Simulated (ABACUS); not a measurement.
## Band-structure run, with input and output: NiO (part 1 of 2)

System: NiO (Fm-3m, 2 atoms in the cell).
Method: Kohn-Sham DFT of a periodic cell, revPBE, GBRV ultrasoft 1.5 PBE, spin-polarised (ABACUS 3.10.1).

The structure derives from an entry of the Crystallography Open Database. It belongs to a series of runs on one base structure; here: bands on the converged density.

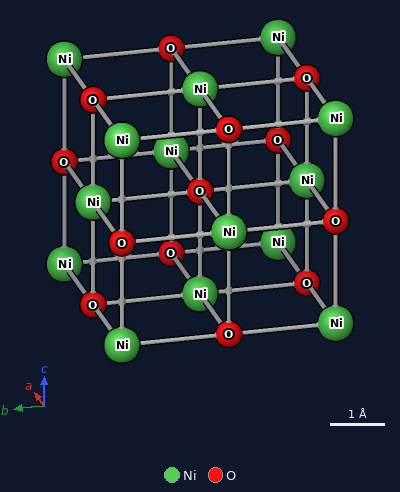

Fig. 1: The structure as given in the input (ball-and-stick view of the cell 4 times as large as that of the calculation, set on its symmetry axes, seen at an oblique angle).

The input:
```
INPUT_PARAMETERS
suffix              NiO
calculation         nscf
basis_type          pw
pseudo_dir          ./
symmetry            -1
dft_functional      revpbe
ecutwfc             40.0
pseudo_rcut         10
nspin               2
nbands              23
ks_solver           dav
smearing_method     fd
smearing_sigma      0.00367493
scf_thr             1e-08
scf_nmax            100
mixing_type         broyden
mixing_beta         0.4
ecutrho             320.0
init_chg            file
pw_diag_thr         1e-07
out_band            1
kpar                4
```

File STRU:
```
ATOMIC_SPECIES
Ni 58.6934 ni_pbe_v1.4.uspp.F.UPF
O 15.9990 o_pbe_v1.2.uspp.F.UPF

LATTICE_CONSTANT
1.8897261246

LATTICE_VECTORS
0.0000000000 2.0859016400 2.0859016400
2.0859016400 0.0000000000 2.0859016400
2.0859016400 2.0859016400 0.0000000000

ATOMIC_POSITIONS
Direct

Ni
0.0
1
0.0000000000 0.0000000000 0.0000000000 1 1 1 mag 1

O
0.0
1
0.5000000000 0.5000000000 0.5000000000 1 1 1 mag 0
```

File KPT:
```
K_POINTS
12
Line
0.00000000 0.00000000 0.00000000 10 // G
0.50000000 0.00000000 0.50000000 10 // X
0.50000000 0.25000000 0.75000000 10 // W
0.37500000 0.37500000 0.75000000 10 // K
0.00000000 0.00000000 0.00000000 10 // G
0.50000000 0.50000000 0.50000000 10 // L
0.62500000 0.25000000 0.62500000 10 // U
0.50000000 0.25000000 0.75000000 10 // W
0.50000000 0.50000000 0.50000000 10 // L
0.37500000 0.37500000 0.75000000 1 // K
0.62500000 0.25000000 0.62500000 10 // U
0.50000000 0.00000000 0.50000000 1 // X
```

Launch command:
```bash
OMP_NUM_THREADS=1 mpirun -np 4 abacus > log
```

Output:
```
ABACUS v3.10.1

               Atomic-orbital Based Ab-initio Computation at UStc

 ------------------------------------------------------------------------------------

 READING GENERAL INFORMATION
                           global_out_dir = OUT.NiO/
                           global_in_card = INPUT
                               pseudo_dir = ./
                              orbital_dir =
                                    DSIZE = 4
                                    GSIZE = 1

 READING UNITCELL INFORMATION
                                    ntype = 2
                  lattice constant (Bohr) = 1.88973
              lattice constant (Angstrom) = 1

 READING ATOM TYPE 1
                               atom label = Ni
                      L=0, number of zeta = 1
                      L=1, number of zeta = 1
                      L=2, number of zeta = 1
             number of atom for this type = 1
               magnetization of element 1 = 1

 READING ATOM TYPE 2
                               atom label = O
                      L=0, number of zeta = 1
                      L=1, number of zeta = 1
                      L=2, number of zeta = 1
             number of atom for this type = 1
               magnetization of element 2 = 0

                        TOTAL ATOM NUMBER = 2
DIRECT COORDINATES
    atom                   x                   y                   z     mag                  vx                  vy                  vz
taud_Ni1            0.0000000000        0.0000000000        0.0000000000  1.0000        0.0000000000        0.0000000000        0.0000000000
taud_O1            0.5000000000        0.5000000000        0.5000000000  0.0000        0.0000000000        0.0000000000        0.0000000000

                          Volume (Bohr^3) = 122.492
                             Volume (A^3) = 18.1514

 Lattice vectors: (Cartesian coordinate: in unit of a_0)
                   +0             +2.0859             +2.0859
              +2.0859                  +0             +2.0859
              +2.0859             +2.0859                  +0
 Reciprocal vectors: (Cartesian coordinate: in unit of 2 pi/a_0)
            -0.239704           +0.239704           +0.239704
            +0.239704           -0.239704           +0.239704
            +0.239704           +0.239704           -0.239704
 The esolver type has been set to : ksdft_pw

                PAO radial cut off (Bohr) = 10

 Read in pseudopotential file is ni_pbe_v1.4.uspp.F.UPF
                     pseudopotential type = US
          exchange-correlation functional = PBE
                 nonlocal core correction = 1
                        valence electrons = 18
                                     lmax = 2
                           number of zeta = 5
                     number of projectors = 6
                           L of projector = 0
                           L of projector = 0
                           L of projector = 1
                           L of projector = 1
                           L of projector = 2
                           L of projector = 2
 XC functional updated to : revpbe
          exchange-correlation functional = REVPBE
                PAO radial cut off (Bohr) = 10

 Read in pseudopotential file is o_pbe_v1.2.uspp.F.UPF
                     pseudopotential type = US
          exchange-correlation functional = PBE
                 nonlocal core correction = 1
                        valence electrons = 6
                                     lmax = 2
                           number of zeta = 2
                     number of projectors = 5
                           L of projector = 0
                           L of projector = 0
                           L of projector = 1
                           L of projector = 1
                           L of projector = 2
 XC functional updated to : revpbe
          exchange-correlation functional = REVPBE
     initial pseudo atomic orbital number = 17
 The readin total magnetization is 1

 SETUP THE ELECTRONS NUMBER
            electron number of element Ni = 18
      total electron number of element Ni = 18
             electron number of element O = 6
       total electron number of element O = 6
            AUTOSET number of electrons:  = 24
                           occupied bands = 12
                                   NBANDS = 23
                                   NLOCAL = 18

%%%%%%%%%%%%%%%%%%%%%%%%%%%%%%%%%%%%%%%%%%%%%%%%%%%%%%%%%%%%%%%%%%%%%%%%%%%%%%%%%%%%%%%%%%%%%%%%%%%%%%%%%%
 Warning: the number of valence electrons in pseudopotential > 10 for Ni: [Ar] 3d8 4s2
 Pseudopotentials with additional electrons can yield (more) accurate outcomes, but may be less efficient.
 If you're confident that your chosen pseudopotential is appropriate, you can safely ignore this warning.
%%%%%%%%%%%%%%%%%%%%%%%%%%%%%%%%%%%%%%%%%%%%%%%%%%%%%%%%%%%%%%%%%%%%%%%%%%%%%%%%%%%%%%%%%%%%%%%%%%%%%%%%%%

 SETUP THE PLANE WAVE BASIS
 energy cutoff for charge/potential (unit:Ry) = 160
            fft grid for charge/potential = [ 24, 24, 24 ]
                        fft grid division = [ 1, 1, 1 ]
        big fft grid for charge/potential = [ 32, 32, 32 ]
                                     nbxx = 32768
                                     nrxx = 13824

 SETUP PLANE WAVES FOR CHARGE/POTENTIAL
                    number of plane waves = 4279
                         number of sticks = 349

 PARALLEL PW FOR CHARGE/POTENTIAL
     PROC   COLUMNS(POT)             PW
        1            349           4279
 --------------- sum -------------------
        1            349           4279
                            number of |g| = 86
                                  max |g| = 14.422
                                  min |g| = 0

 energy cutoff for dense charge/potential (unit:Ry) = 320
      fft grid for dense charge/potential = [ 32, 32, 32 ]
                                     nrxx = 32768

 SETUP PLANE WAVES FOR dense CHARGE/POTENTIAL
                    number of plane waves = 11791
                         number of sticks = 673

 PARALLEL PW FOR dense CHARGE/POTENTIAL
     PROC   COLUMNS(POT)             PW
        1            673          11791
 --------------- sum -------------------
        1            673          11791
                            number of |g| = 169
                                  max |g| = 28.7291
                                  min |g| = 0

----------- Double Check Mixing Parameters Begin ------------
mixing_type: broyden
mixing_beta: 0.4
mixing_gg0: 1
mixing_gg0_min: 0.1
mixing_beta_mag: 1.6
mixing_gg0_mag: 0
mixing_ndim: 8
----------- Double Check Mixing Parameters End ------------

 SETUP K-POINTS
                                    nspin = 2
                                   nkstot = 102
K-POINTS DIRECT COORDINATES
 KPOINTS    DIRECT_X    DIRECT_Y    DIRECT_Z  WEIGHT
       1  0.00000000  0.00000000  0.00000000  1.0000
       2  0.05000000  0.00000000  0.05000000  1.0000
       3  0.10000000  0.00000000  0.10000000  1.0000
       4  0.15000000  0.00000000  0.15000000  1.0000
       5  0.20000000  0.00000000  0.20000000  1.0000
       6  0.25000000  0.00000000  0.25000000  1.0000
       7  0.30000000  0.00000000  0.30000000  1.0000
       8  0.35000000  0.00000000  0.35000000  1.0000
       9  0.40000000  0.00000000  0.40000000  1.0000
      10  0.45000000  0.00000000  0.45000000  1.0000
      11  0.50000000  0.00000000  0.50000000  1.0000
      12  0.50000000  0.02500000  0.52500000  1.0000
      13  0.50000000  0.05000000  0.55000000  1.0000
      14  0.50000000  0.07500000  0.57500000  1.0000
      15  0.50000000  0.10000000  0.60000000  1.0000
      16  0.50000000  0.12500000  0.62500000  1.0000
      17  0.50000000  0.15000000  0.65000000  1.0000
      18  0.50000000  0.17500000  0.67500000  1.0000
      19  0.50000000  0.20000000  0.70000000  1.0000
      20  0.50000000  0.22500000  0.72500000  1.0000
      21  0.50000000  0.25000000  0.75000000  1.0000
      22  0.48750000  0.26250000  0.75000000  1.0000
      23  0.47500000  0.27500000  0.75000000  1.0000
      24  0.46250000  0.28750000  0.75000000  1.0000
      25  0.45000000  0.30000000  0.75000000  1.0000
      26  0.43750000  0.31250000  0.75000000  1.0000
      27  0.42500000  0.32500000  0.75000000  1.0000
      28  0.41250000  0.33750000  0.75000000  1.0000
      29  0.40000000  0.35000000  0.75000000  1.0000
      30  0.38750000  0.36250000  0.75000000  1.0000
[... 72 further k points ...]

           k-point number in this process = 26
       minimum distributed K point number = 25
                             nks(nspin=2) = 52
                          nkstot(nspin=2) = 204

[... K-POINTS CARTESIAN COORDINATES: 52 rows ...]

[... K-POINTS DIRECT COORDINATES: 52 rows ...]

 SETUP PLANE WAVES FOR WAVE FUNCTIONS
     energy cutoff for wavefunc (unit:Ry) = 40
              fft grid for wave functions = [ 24, 24, 24 ]
                    number of plane waves = 749
                         number of sticks = 109

 PARALLEL PW FOR WAVE FUNCTIONS
     PROC   COLUMNS(POT)             PW
        1            109            749
 --------------- sum -------------------
        1            109            749

 SETUP NONLOCAL PSEUDOPOTENTIALS IN PLANE WAVE BASIS
 Ni non-local projectors:
 projector 1 L=0
 projector 2 L=0
 projector 3 L=1
 projector 4 L=1
 projector 5 L=2
 projector 6 L=2
 O non-local projectors:
 projector 1 L=0
 projector 2 L=0
 projector 3 L=1
 projector 4 L=1
 projector 5 L=2
      TOTAL NUMBER OF NONLOCAL PROJECTORS = 31

 Init Non-Local PseudoPotential table :
 Init Non-Local-Pseudopotential done.

                                     npwx = 532

 Make real space PAO into reciprocal space.
       max mesh points in Pseudopotential = 687
     dq(describe PAO in reciprocal space) = 0.01
                                    max q = 763
```
